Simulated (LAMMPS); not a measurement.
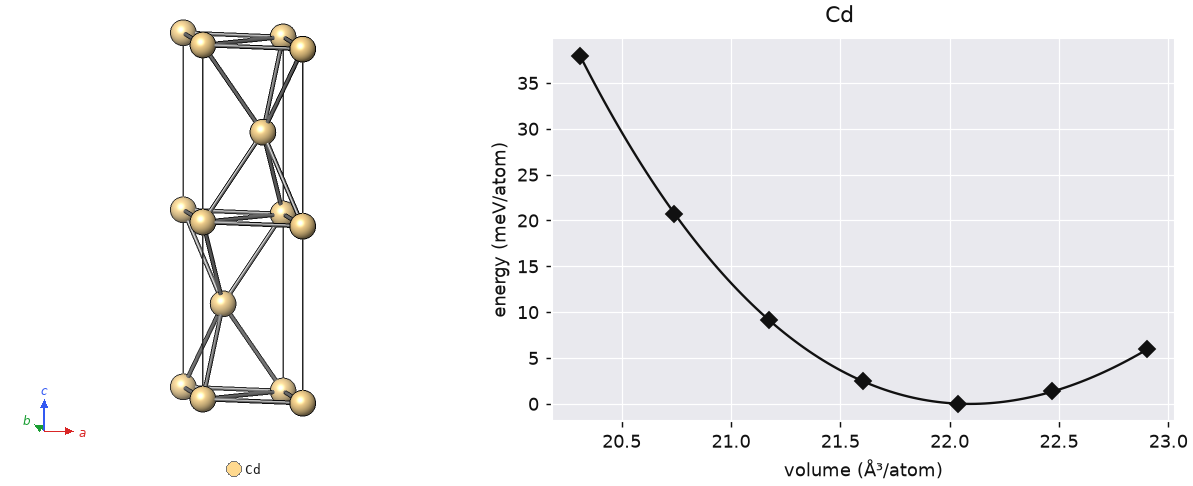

The plot gives the computed energy against volume for Cd, space group P6_3/mmc (No. 194). The conventional cell is drawn beside the plot.

Structure:
```yaml
crystal:
  lattice:
    - [3.09307, 0.00000, 0.00000]
    - [-1.54653, 2.67868, 0.00000]
    - [0.00000, 0.00000, 10.43074]
  atoms:
    - { symbol: Cd, position: [0.66667, 0.33333, 0.75000] }
    - { symbol: Cd, position: [0.00000, 0.00000, 0.50000] }
    - { symbol: Cd, position: [0.33333, 0.66667, 0.25000] }
    - { symbol: Cd, position: [0.00000, 0.00000, 0.00000] }
```

How it was computed, with LAMMPS 22 Jul 2025 update 4: interatomic potential or force field; energies at scaled volumes of the given cell, shape and fractions fixed unless a setting frees them, counted from the fit's minimum, third-order Birch-Murnaghan fit.

```
   setting                value
    method  analytic-bond-order
potentials     CdTeSe.bop.table
```

From this curve and the settings, what does the calculation give for the pressure at the same points?

The pressure falls from 7.41 GPa at volume 20.31 Å³/atom to −2.24 GPa at 22.90 Å³/atom, and changes sign near 22.09 Å³/atom.

| volume (Å³/atom) | pressure (GPa) |
| --- | --- |
| 20.31 | 7.41 |
| 20.74 | 5.30 |
| 21.17 | 3.35 |
| 21.61 | 1.65 |
| 22.04 | 0.17 |
| 22.47 | −1.12 |
| 22.90 | −2.24 |

Keep in mind: shape and atomic fractions are frozen while scaling, which makes layered, chain and framework solids too stiff.

Time and hardware: the LAMMPS run behind this needed 0.23 s of wall time on one thread of Arm Neoverse N1. Command: `lmp -in in.lammps -log none -nocite`. The host was shared with other jobs, which can slow a run.
